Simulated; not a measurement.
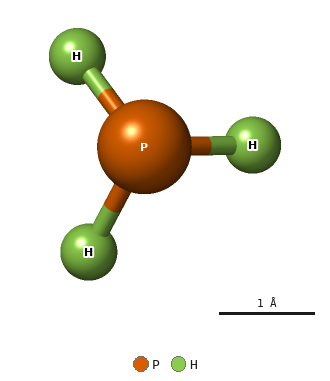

**Figure 1.** The input geometry (ball-and-stick view, seen on its broad side). Bond lengths as drawn: H–P 1.42 Å.

**Run report: PH$_{3}$, single-point calculation**

The run: single-point calculation of PH$_{3}$. Method and program: RKS B2PLYP (frozen core)/def2-TZVPPD.

The geometry is one partner of a complex, in the basis of both. The input adds 4 ghost centres (basis functions without nuclei or electrons, not drawn) at the places of a partner molecule, so the energy is that in the basis of the pair. The geometry comes from this level: PBE0-D4/def2-TZVP.

## Log
```
Functional definition: B2PLYP
  name "B2PLYP"
  cite "Grimme, J. Chem. Phys. 124, 034108 (2006) doi:10.1063/1.2148954"
  cite "Becke, Phys. Rev. A 38, 3098 (1988) doi:10.1103/PhysRevA.38.3098"
  cite "Lee, Yang & Parr, Phys. Rev. B 37, 785 (1988) doi:10.1103/PhysRevB.37.785"
  parameter a = 0.53
  parameter c = 0.27
  exchange = (1 - a)*b88_x + a*exact_x
  correlation = (1 - c)*lyp_c + c*(mp2_os + mp2_ss)
1041 factors; integrals over basis functions are off by at most 1.1e-3 eV
mean field evaluation 1: about -9332.2953 eV, gradient 8.5e0 eV
mean field evaluation 2: about -9332.2956 eV, gradient 8.5e0 eV
mean field evaluation 4: about -9332.5705 eV, gradient 6.5e-1 eV
mean field evaluation 8: about -9332.5724 eV, gradient 8.0e-3 eV
mean field -9332.57237033 eV, -342.9657087650 hartree, gradient 5.3e-6 eV, S^2 0.000000; 0 other end points of the search recorded, 0 dependent functions left out
5 core orbitals not correlated: weight in the atoms' cores, before any rotation towards them, 1.000 or more for the frozen orbitals, at most 0.000 for the correlated occupied ones
reference -9332.57250386 eV, -342.9657136721 hartree; 4, 4 occupied and 178, 178 virtual orbitals, 1041 factors
second order -5.75521825 eV of doubles, -0.00000000 eV of singles
Total energy: -9334.12641279 eV, -343.0228187719 hartree
```

This output came from the following input.

## The input
```yaml
crystal:
  periodic: [false, false, false]
  atoms:
    - {symbol: P, position_ang: [0.183282, 0.454145, 1.596591]}
    - {symbol: H, position_ang: [-1.157871, 0.079376, 1.338325]}
    - {symbol: H, position_ang: [0.051420, 0.281851, 3.004417]}
    - {symbol: H, position_ang: [0.683638, -0.855500, 1.395831]}
basis:
  gaussian:
    orbitals: "def2-TZVPPD.json"
    ghost_atoms:
      - {symbol: N, position_ang: [0.017804, -0.064221, -1.566942]}
      - {symbol: H, position_ang: [-0.086626, -0.854163, -2.191841]}
      - {symbol: H, position_ang: [-0.638518, 0.645916, -1.867377]}
      - {symbol: H, position_ang: [0.946872, 0.312496, -1.709104]}
hamiltonian: {xc: {name: B2PLYP}}
```

Launched with:
```bash
dft run in.yaml --threads 2 --pin off --events-out ev --progress --plain --max-ram 5222MiB
```

## Summary

```json
{"quantity": "outcome", "value": "converged"}
{"quantity": "total energy", "value": "−9334.1264 eV"}
{"quantity": "mean-field energy", "value": "−9332.5725 eV"}
{"quantity": "SCF solution under orbital rotations", "value": "stable"}
{"quantity": "hardware", "value": "2 threads of Arm Neoverse V1, 23 GiB of memory available, shared host"}
{"quantity": "wall time", "value": "3 s (CPU time 5.7 s)"}
{"quantity": "peak memory", "value": "0.39 GiB"}
```
